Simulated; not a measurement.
# SnS: crystal structure

SnS, cubic, space group F4̄3m (No. 216); a = 6.419 Å. Cell and atoms were relaxed with PBEsol.

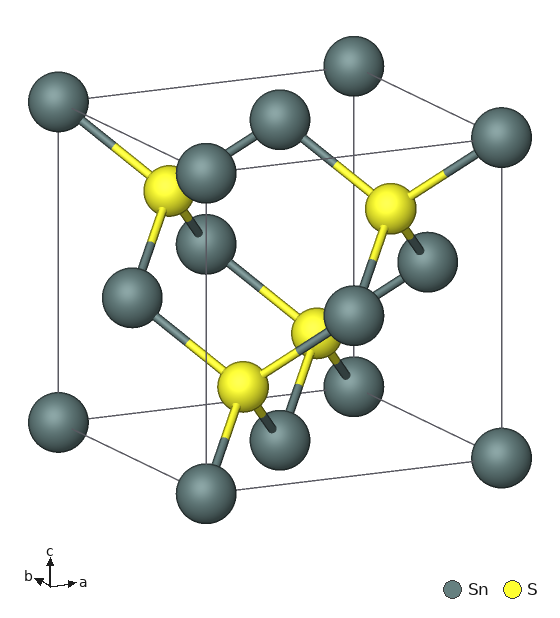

The picture shows more atoms than one cell owns: a corner is shared by eight cells, an edge by four and a face by two. That gives:

| element | place | drawn | share of each | atoms |
| --- | --- | --- | --- | --- |
| Sn | at a corner | 8 | 1/8 | 1 |
| Sn | on a face | 6 | 1/2 | 3 |
| S | inside | 4 | 1 | 4 |

So the cell holds 4 Sn and 4 S, which is four formula units of SnS.

Its volume is 264.44 Å³ and the atoms in it weigh 603.08 u, so the density is 603.08 × 1.6605 / 264.44 = 3.79 g/cm³.

The run says nothing on whether this crystal structure is the stable one.

Run time: 1.9 s on 4 threads of AMD EPYC 9B45 (Zen 5), shared host (cell relaxation, PBEsol, SnS, 2 atoms, k-mesh 12×12×12, cutoff 420 eV).
